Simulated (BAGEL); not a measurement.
# HF/def2-SVPD (density fitting with cc-pvqz-jkfit) run of C2H3Cl (SMILES C=CCl)

What is the energy change on altering one bond length of C2H3Cl at HF/def2-SVPD (density fitting with cc-pvqz-jkfit)? 

The results are computed with BAGEL 1.2.2.

2 further runs of the same task are left out: 2 set aside as unsound or not needed.

**Experimental background.**

NIST CCCBDB quotes, for the gas: dipole moment 1.45 D.

The runs below are set against these values where they give the same quantity.

## (1) The structure to begin with

The species is C2H3Cl (6 atoms), meant as a singlet with charge 0. As SMILES, `C=CCl`. The coordinates come from a PBE0-D4/def2-TZVP relaxation.

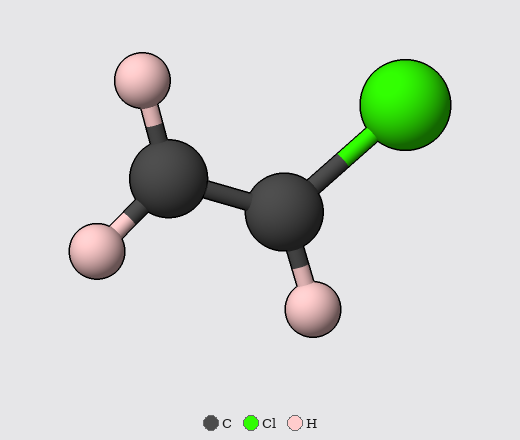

Viewed from a chosen angle; carbon dark grey, chlorine green, hydrogen pink.

## (2) A single-point energy at HF/def2-SVPD (density fitting with cc-pvqz-jkfit)

The input, input.json:

```json
{ "bagel" : [

{
  "title" : "molecule",
  "basis" : "def2-svpd.json",
  "df_basis" : "cc-pvqz-jkfit",
  "angstrom" : "true",
  "geometry" : [
    { "atom" : "C", "xyz" : [   -0.461860,    0.202020,   -0.539180 ] },
    { "atom" : "C", "xyz" : [    0.378470,   -0.011560,    0.455830 ] },
    { "atom" : "Cl", "xyz" : [    0.897380,   -1.579540,    0.939640 ] },
    { "atom" : "H", "xyz" : [   -0.883050,   -0.607730,   -1.121290 ] },
    { "atom" : "H", "xyz" : [   -0.744690,    1.217510,   -0.788270 ] },
    { "atom" : "H", "xyz" : [    0.813760,    0.779300,    1.053260 ] }
  ]
},
{ "title" : "hf" },
{ "title" : "print", "file" : "orbitals.molden", "orbitals" : "true" }

]}
```

The basis set def2-SVPD is read from a file made from the Basis Set Exchange's data (not shown).

On the command line:

```console
BAGEL_NUM_THREADS=1 BAGEL input.json > input.out
```

Output:

```text
* using 1 threads per process

  ===============================================================
  ===============================================================

  *** Geometry ***

  { "atom" : "C", "xyz" : [     -0.872789,      0.381762,     -1.018903 ] },
  { "atom" : "C", "xyz" : [      0.715205,     -0.021845,      0.861394 ] },
  { "atom" : "Cl", "xyz" : [      1.695802,     -2.984898,      1.775662 ] },
  { "atom" : "H", "xyz" : [     -1.668723,     -1.148443,     -2.118931 ] },
  { "atom" : "H", "xyz" : [     -1.407260,      2.300760,     -1.489614 ] },
  { "atom" : "H", "xyz" : [      1.537784,      1.472664,      1.990373 ] },

  Number of auxiliary basis functions:      513

  Since a DF basis is specified, we compute 2- and 3-index integrals:
    o Being stored without compression. Storage requirement is 0.034 GB

  Number of basis functions:       91
  Number of electrons      :       32

    * METHOD: MOLECULE                             0.25

  *** RHF ***

  === Nuclear Repulsion ===
    89.2688569740

      * DIIS with orbital gradients will be used.

  === RHF iteration (def2-svpd.json) ===
      0       -536.67688928          0.01200865           0.06
      1       -536.74880864          0.00497394           0.06
      2       -536.75720574          0.00138767           0.06
      3       -536.75830819          0.00042379           0.06
      4       -536.75838948          0.00011536           0.06
      5       -536.75840365          0.00005318           0.06
      6       -536.75840590          0.00001639           0.06
      7       -536.75840615          0.00000425           0.06
      8       -536.75840616          0.00000135           0.06
      9       -536.75840616          0.00000067           0.06
     10       -536.75840616          0.00000024           0.06
     11       -536.75840616          0.00000009           0.06
     12       -536.75840616          0.00000004           0.06
     13       -536.75840616          0.00000001           0.06
    * SCF iteration converged.

    * Permanent dipole moment:
           (    0.232936,    -0.574185,     0.228975) a.u.

    * METHOD: HF                                   0.94

    * METHOD: PRINT                                0.02

  ===============================================================
```

Wall time 1.4 s (1 thread of Arm Neoverse V1, shared host); peak memory 0.11 GiB.

## (3) The distorted shape

The input, job.json:

```json
{ "bagel": [

{
  "title": "molecule",
  "basis": "def2-svpd.json",
  "df_basis": "cc-pvqz-jkfit",
  "angstrom": "true",
  "geometry": [
    { "atom": "C", "xyz": [      -0.398662,       0.323520,      -0.451837 ] },
    { "atom": "C", "xyz": [       0.441668,       0.109940,       0.543173 ] },
    { "atom": "Cl", "xyz": [       0.960578,      -1.458040,       1.026983 ] },
    { "atom": "H", "xyz": [      -0.883050,      -0.607730,      -1.121290 ] },
    { "atom": "H", "xyz": [      -0.681492,       1.339010,      -0.700927 ] },
    { "atom": "H", "xyz": [       0.876958,       0.900800,       1.140603 ] }
  ]
},

{ "title": "hf" },

{ "title": "print", "file": "orbitals.molden", "orbitals": "true" }

]}
```

The basis set def2-SVPD is read from a file made from the Basis Set Exchange's data (not shown).

On the command line:

```console
BAGEL_NUM_THREADS=1 BAGEL job.json > job.out
```

Output:

```text
* using 1 threads per process

  ===============================================================
  ===============================================================

  *** Geometry ***

  { "atom" : "C", "xyz" : [     -0.753362,      0.611364,     -0.853848 ] },
  { "atom" : "C", "xyz" : [      0.834632,      0.207756,      1.026448 ] },
  { "atom" : "Cl", "xyz" : [      1.815229,     -2.755296,      1.940717 ] },
  { "atom" : "H", "xyz" : [     -1.668723,     -1.148443,     -2.118931 ] },
  { "atom" : "H", "xyz" : [     -1.287833,      2.530362,     -1.324560 ] },
  { "atom" : "H", "xyz" : [      1.657210,      1.702265,      2.155427 ] },

  Number of auxiliary basis functions:      513

  Since a DF basis is specified, we compute 2- and 3-index integrals:
    o Being stored without compression. Storage requirement is 0.034 GB

  Number of basis functions:       91
  Number of electrons      :       32

    * METHOD: MOLECULE                             0.25

  *** RHF ***

  === Nuclear Repulsion ===
    88.6969945380

      * DIIS with orbital gradients will be used.

  === RHF iteration (def2-svpd.json) ===
      0       -536.66593905          0.01139557           0.06
      1       -536.73545062          0.00449391           0.06
      2       -536.74286735          0.00132498           0.06
      3       -536.74388177          0.00033094           0.06
      4       -536.74394143          0.00009618           0.06
      5       -536.74395121          0.00004494           0.06
      6       -536.74395268          0.00001396           0.06
      7       -536.74395287          0.00000382           0.05
      8       -536.74395289          0.00000116           0.05
      9       -536.74395289          0.00000057           0.05
     10       -536.74395289          0.00000022           0.06
     11       -536.74395289          0.00000010           0.06
     12       -536.74395289          0.00000004           0.06
     13       -536.74395289          0.00000001           0.06
     14       -536.74395289          0.00000000           0.06
    * SCF iteration converged.

    * Permanent dipole moment:
           (    0.225569,    -0.579255,     0.219620) a.u.

    * METHOD: HF                                   0.98

    * METHOD: PRINT                                0.02

  ===============================================================
```

Run time: 1.4 s. Hardware: 1 thread of Arm Neoverse V1, shared host; peak memory 0.11 GiB.

## (4) Outcome

At HF/def2-SVPD (density fitting with cc-pvqz-jkfit):

```
                                                         quantity          value
                                        first shape: total energy  -536.75841 Eh
                                       first shape: dipole moment         1.68 D
                                         first shape: HOMO energy      -10.21 eV
                                         first shape: LUMO energy        2.84 eV
                                       first shape: HOMO–LUMO gap       13.05 eV
                                    distorted shape: total energy  -536.74395 Eh
                                   distorted shape: dipole moment         1.68 D
                                     distorted shape: HOMO energy      -10.24 eV
                                     distorted shape: LUMO energy        2.87 eV
                                   distorted shape: HOMO–LUMO gap       13.11 eV
energy change with the C1–H4 bond stretched from 1.083 to 1.245 Å       0.393 eV
```

What this shows: With the C1–H4 bond stretched from 1.083 to 1.245 Å the energy rises by 0.39 eV (37.9 kJ/mol). The first shape isn't relaxed at this level, so the change isn't measured from a minimum. The measured dipole moment is 1.45 D (NIST CCCBDB); the computed value is 0.23 D (16 %) too high.
